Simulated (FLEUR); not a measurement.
# CrWN2: a ladder in all numerical settings together, part 2 of 2

Aim: see how far the moments of CrWN2 move with all numerical settings together, and what each rung costs.

FLEUR MaX-R8.1; PBE with U = 2.8 eV on Cr d (around mean field); all-electron FLAPW, Dirac cores, scalar-relativistic bands.

So far, largest spin moment in the muffin-tin sphere (μB): step 2 (rung 1 (Kmax 2.79 1/bohr, mesh 4×4×4), start ferro +) 2.06; step 3 (rung 2 (Kmax 3.43 1/bohr, mesh 6×6×6), start ferro +) 2.05.

### Step 4. Rung 3 (Kmax 4.29 1/bohr, mesh 8×8×8), start ferro +

The k list default-1 (kpts.xml, not shown) is a Γ-centred 8×8×8 mesh.

Input file inp.xml:

```
<?xml version="1.0" encoding="UTF-8" standalone="no"?>
<fleurInput fleurInputVersion="0.39">
   <comment>
      CrWN2
   </comment>
   <calculationSetup>
      <cutoffs Kmax="4.29" Gmax="12.9" GmaxXC="12.9" numbands="0"/>
      <scfLoop itmax="130" minDistance="0.0001" maxIterBroyd="15" imix="Anderson" alpha="0.05" precondParam="0.0" spinf="2.0" sdNocoIR="T"/>
      <coreElectrons ctail="T" frcor="F" kcrel="0" coretail_lmax="0"/>
      <xcFunctional name="pbe" relativisticCorrections="F"/>
      <magnetism jspins="2"/>
      <soc l_soc="F" theta="0.0" phi="0.0" spav="F"/>
      <expertModes spex="0" secvar="F"/>
      <geometryOptimization l_f="F" forcealpha="1.0" forcemix="BFGS" epsdisp="0.00001" epsforce="0.00001"/>
      <ldaU l_linMix="F" mixParam="0.05" spinf="1.0"/>
   </calculationSetup>
   <cell>
      <bzIntegration valenceElectrons="38.0" mode="hist" fermiSmearingEnergy="0.00183747">
         <kPointListSelection listName="default-1"/>
         <xi:include xmlns:xi="http://www.w3.org/2001/XInclude" href="kpts.xml"> </xi:include>
      </bzIntegration>
      <xi:include xmlns:xi="http://www.w3.org/2001/XInclude" href="sym.xml"> </xi:include>
      <bulkLattice scale="1.0">
         <bravaisMatrix>
            <row-1>    2.6993922388361526     1.5584948357496962    10.0713841180591679</row-1>
            <row-2>   -2.6993922388361526     1.5584948357496962    10.0713841180591679</row-2>
            <row-3>    0.0000000000000000    -3.1169896714993923    10.0713841180591679</row-3>
         </bravaisMatrix>
      </bulkLattice>
   </cell>
   <atomSpecies>
      <species name="Chromium (3.000" element="Cr" atomicNumber="24">
         <mtSphere radius="2.48" gridPoints="819" logIncrement="0.015"/>
         <atomicCutoffs lmax="8" lnonsphr="6"/>
         <electronConfig flipSpins="F">
            <coreConfig>(1s1/2) (2s1/2) (2p1/2) (2p3/2)</coreConfig>
            <valenceConfig>(3s1/2) (3p1/2) (3p3/2) (4s1/2) (3d3/2) (3d5/2)</valenceConfig>
            <stateOccupation state="(4s1/2)" spinUp="0.5" spinDown="0.5"/>
            <stateOccupation state="(3d3/2)" spinUp="1.0" spinDown="1.0"/>
            <stateOccupation state="(3d5/2)" spinUp="3.0" spinDown="0.0"/>
         </electronConfig>
         <energyParameters s="4" p="4" d="3" f="4"/>
         <ldaU l="2" U="2.8" J="0.0" l_amf="T"/>
         <lo type="SCLO" l="0" n="3" eDeriv="0"/>
         <lo type="SCLO" l="1" n="3" eDeriv="0"/>
      </species>
      <species name="Tungsten (W)" element="W" atomicNumber="74">
         <mtSphere radius="2.53" gridPoints="837" logIncrement="0.016"/>
         <atomicCutoffs lmax="8" lnonsphr="6"/>
         <electronConfig flipSpins="F">
            <coreConfig>(1s1/2) (2s1/2) (2p1/2) (2p3/2) (3s1/2) (3p1/2) (3p3/2) (4s1/2) (3d3/2) (3d5/2) (4p1/2) (4p3/2) (4d3/2) (4d5/2) (4f5/2) (4f7/2)</coreConfig>
            <valenceConfig>(5s1/2) (5p1/2) (5p3/2) (6s1/2) (5d3/2) (5d5/2)</valenceConfig>
            <stateOccupation state="(5d3/2)" spinUp="0.800000" spinDown="0.800000"/>
            <stateOccupation state="(5d5/2)" spinUp="1.200000" spinDown="1.200000"/>
         </electronConfig>
         <energyParameters s="6" p="6" d="5" f="5"/>
         <lo type="SCLO" l="0" n="5" eDeriv="0"/>
         <lo type="SCLO" l="1" n="5" eDeriv="0"/>
      </species>
      <species name="Nitrogen (N)" element="N" atomicNumber="7">
         <mtSphere radius="1.4" gridPoints="463" logIncrement="0.022"/>
         <atomicCutoffs lmax="8" lnonsphr="6"/>
         <electronConfig flipSpins="F">
            <coreConfig>(1s1/2)</coreConfig>
            <valenceConfig>(2s1/2) (2p1/2) (2p3/2)</valenceConfig>
            <stateOccupation state="(2p1/2)" spinUp="0.500000" spinDown="0.500000"/>
            <stateOccupation state="(2p3/2)" spinUp="1.000000" spinDown="1.000000"/>
         </electronConfig>
         <energyParameters s="2" p="2" d="3" f="4"/>
      </species>
   </atomSpecies>
   <atomGroups>
      <atomGroup species="Chromium (3.000">
         <relPos label="                   1">-.1679060000 -.1679060000 -.1679060000</relPos>
         <force calculate="T" relaxXYZ="TTT"/>
      </atomGroup>
      <atomGroup species="Tungsten (W)">
         <relPos label="                   2">-.0016120000 -.0016120000 -.0016120000</relPos>
         <force calculate="T" relaxXYZ="TTT"/>
      </atomGroup>
      <atomGroup species="Nitrogen (N)">
         <relPos label="                   3">.4169510000 .4169510000 .4169510000</relPos>
         <force calculate="T" relaxXYZ="TTT"/>
      </atomGroup>
      <atomGroup species="Nitrogen (N)">
         <relPos label="                   4">.2473680000 .2473680000 .2473680000</relPos>
         <force calculate="T" relaxXYZ="TTT"/>
      </atomGroup>
   </atomGroups>
   <output dos="F" band="F" slice="F">
      <bandDOS minEnergy="-.5*Htr" maxEnergy="0.5*Htr" sigma="0.015" storeEVData="T"/>
      <plotting iplot="0" polar="F">
         <plot TwoD="T" vec1="  1.0  0.0  0.0" vec2="  0.0  1.0  0.0" vec3="  0.0  0.0  1.0" zero="  0.0  0.0  0.0" file="plot"/>
      </plotting>
      <moessbauerParams electricFieldGradient="F" isomerShift="F" coreHyperfine="F" valenceHyperfine="F"/>
   </output>
</fleurInput>
```

Input file crystal.txt:

```
CrWN2
&input film=F cartesian=F /
1.42845685610  0.82471995040  5.32954695760
-1.42845685610  0.82471995040  5.32954695760
0.00000000000  -1.64943990080  5.32954695760
1.8897261246
1.0 1.0 1.0

4
24 0.83209400000  0.83209400000  0.83209400000 : 3.000
74 0.99838800000  0.99838800000  0.99838800000
7 0.41695100000  0.41695100000  0.41695100000
7 0.24736800000  0.24736800000  0.24736800000

&kpt div1=8 div2=8 div3=8 gamma=T /
```

Started as:

```console
> OMP_NUM_THREADS=1 inpgen -f crystal.txt > inpgen.log  # inp.xml is then edited as shown
> OMP_NUM_THREADS=1 mpirun -n 4 fleur_MPI > fleur.log
```

Output:

```text
[banner, memory and clock lines left out]
Welcome to FLEUR        (www.flapw.de)
      MaX-Release 8.1          (www.max-centre.eu)

 ========== k-point set info ==========
 Selected k-point list: default-1
 k-point list type: mesh
 0 x 0 x 0
 Number of k points: 68

 [... set-up left out ...]
 no density matrix found ... skipping LDA+U
 Reset of history
 Iteration:     1   Distance:      50.34843062 me/bohr^3
 Iteration:     2   Distance:      32.43371443 me/bohr^3
 Iteration:     3   Distance:      26.87541670 me/bohr^3
 Iteration:     4   Distance:      30.99594768 me/bohr^3
[...]
[... left out ...]
            <freeEnergy value="-17326.3816226725"/>
            <extrapolationTo0K value="-17326.3814247073"/>
         </totalEnergy>
         [... left out ...]
         <ldaUDensityMatrixConvergence>
            <distance spin="1" distance="0.000004"/>
            <distance spin="2" distance="0.000003"/>
         </ldaUDensityMatrixConvergence>
         <densityConvergence units="me/bohr^3">
            <chargeDensity spin="1" distance="0.0000639811"/>
            <chargeDensity spin="2" distance="0.0000462198"/>
            <overallChargeDensity distance="0.0000900945"/>
            <spinDensity distance="0.0000658990"/>
         </densityConvergence>
      </iteration>
```

Run time: 1.8 min. Hardware: 4 MPI ranks of Arm Neoverse V2, shared host; peak memory 0.34 GiB; 7.3 min of CPU time.

Read from the output:

```
free energy                                                       : -471474.8626 eV
program's band gap on this mesh (in a metal only a level spacing) : 0.004971 eV
magnetization                                                     : 2.139 μB
final state                                                       : ferromagnetic
largest moment                                                    : 2.006 μB
```

The largest moment moves by -0.04 μB from rung 2, at 4.1 times its CPU time.

### Step 5. Rung 4 (Kmax 4.93 1/bohr, mesh 12×12×12), start ferro +

The k list default-1 (kpts.xml, not shown) is a Γ-centred 12×12×12 mesh.

Edit inp.xml of step 4 so:

```diff
@@ -6,3 +6,3 @@
    <calculationSetup>
-      <cutoffs Kmax="4.29" Gmax="12.9" GmaxXC="12.9" numbands="0"/>
+      <cutoffs Kmax="4.93" Gmax="14.8" GmaxXC="14.8" numbands="0"/>
       <scfLoop itmax="130" minDistance="0.0001" maxIterBroyd="15" imix="Anderson" alpha="0.05" precondParam="0.0" spinf="2.0" sdNocoIR="T"/>
@@ -33,3 +33,3 @@
          <mtSphere radius="2.48" gridPoints="819" logIncrement="0.015"/>
-         <atomicCutoffs lmax="8" lnonsphr="6"/>
+         <atomicCutoffs lmax="10" lnonsphr="8"/>
          <electronConfig flipSpins="F">
@@ -48,3 +48,3 @@
          <mtSphere radius="2.53" gridPoints="837" logIncrement="0.016"/>
-         <atomicCutoffs lmax="8" lnonsphr="6"/>
+         <atomicCutoffs lmax="10" lnonsphr="8"/>
          <electronConfig flipSpins="F">
@@ -61,3 +61,3 @@
          <mtSphere radius="1.4" gridPoints="463" logIncrement="0.022"/>
-         <atomicCutoffs lmax="8" lnonsphr="6"/>
+         <atomicCutoffs lmax="10" lnonsphr="8"/>
          <electronConfig flipSpins="F">
```

Edit crystal.txt of step 4 so:

```diff
@@ -14,2 +14,2 @@
 
-&kpt div1=8 div2=8 div3=8 gamma=T /
+&kpt div1=12 div2=12 div3=12 gamma=T /
```

Output:

```text
[banner, memory and clock lines left out]
Welcome to FLEUR        (www.flapw.de)
      MaX-Release 8.1          (www.max-centre.eu)

 ========== k-point set info ==========
 Selected k-point list: default-1
 k-point list type: mesh
 0 x 0 x 0
 Number of k points: 192

 [... set-up left out ...]
 no density matrix found ... skipping LDA+U
 Reset of history
 Iteration:     1   Distance:      50.80903094 me/bohr^3
 Iteration:     2   Distance:      32.98951827 me/bohr^3
 Iteration:     3   Distance:      27.23901753 me/bohr^3
[...]
[... left out ...]
            <freeEnergy value="-17326.3927360903"/>
            <extrapolationTo0K value="-17326.3925285387"/>
         </totalEnergy>
         [... left out ...]
         <ldaUDensityMatrixConvergence>
            <distance spin="1" distance="0.000002"/>
            <distance spin="2" distance="0.000003"/>
         </ldaUDensityMatrixConvergence>
         <densityConvergence units="me/bohr^3">
            <chargeDensity spin="1" distance="0.0000518063"/>
            <chargeDensity spin="2" distance="0.0000503904"/>
            <overallChargeDensity distance="0.0000968405"/>
            <spinDensity distance="0.0000326813"/>
         </densityConvergence>
      </iteration>
```

Run time: 12 min. Hardware: 4 MPI ranks; peak memory 0.51 GiB; 49 min of CPU time.

Read from the output:

```yaml
free_energy: -471475.1650 eV
program_s_band_gap_on_this_mesh_in_a_metal_only_a_level_spacing: 0.003001 eV
magnetization: 2.144 μB
final_state: ferromagnetic
largest_moment: 2.008 μB
```

The largest moment is that of rung 3, at 6.7 times its CPU time.

### Step 6. Side by side

Ladder, by row:

```
rung  Kmax (1/bohr)      mesh  lmax, lnonsphr  state from the first start  moment, first (μB)  CPU time (s), all starts
   1           2.79     4x4x4            6, 4               ferromagnetic               2.062                     74.39
   2           3.43     6x6x6            6, 6               ferromagnetic               2.047                     107.2
   3           4.29     8x8x8            8, 6               ferromagnetic               2.006                     436.9
   4           4.93  12x12x12           10, 8               ferromagnetic               2.008                      2940
```

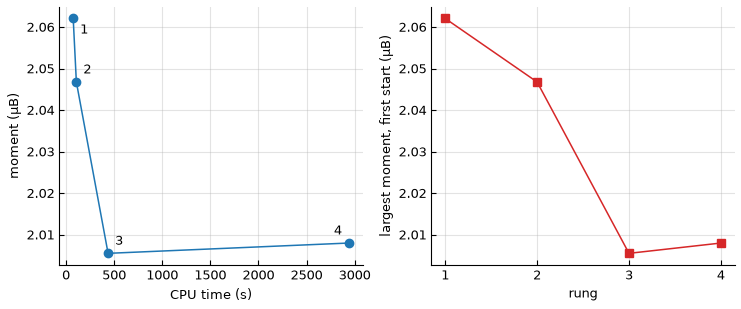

Result against cost, rungs numbered as in the table, and the moment by rung.

### Step 7. What came out

- range of the moment in the table, first start: 2.01 to 2.06 μB
- range of CPU time: 74 s to 49 min
- first rung from which all stay within 0.03 μB of the last: 3

**Reading.** From rung 3 on the result stays within 0.0025 μB of the last rung, inside the margin of 0.03 μB set for it, at 15 % of the last rung's cost. Only the parallel order fits this cell, so the ladder says nothing of other orders.

[Logs and program files are shortened in this print: banners, set-up blocks, solver, clock and traceback lines can be left out without a mark of their own.]

[Logs are printed without paths, hosts, clocks, repeated set-up lines and the standing remarks that a program may print on its own settings, such as how far it seeks lower states.]

[Hosts, paths, dates, database ids (printed as entryN), source tags and the programs' standing remarks are cut or masked in the printed files.]

[Where a cell is said to come from a database of computed structures, the database is the Materials Project.]
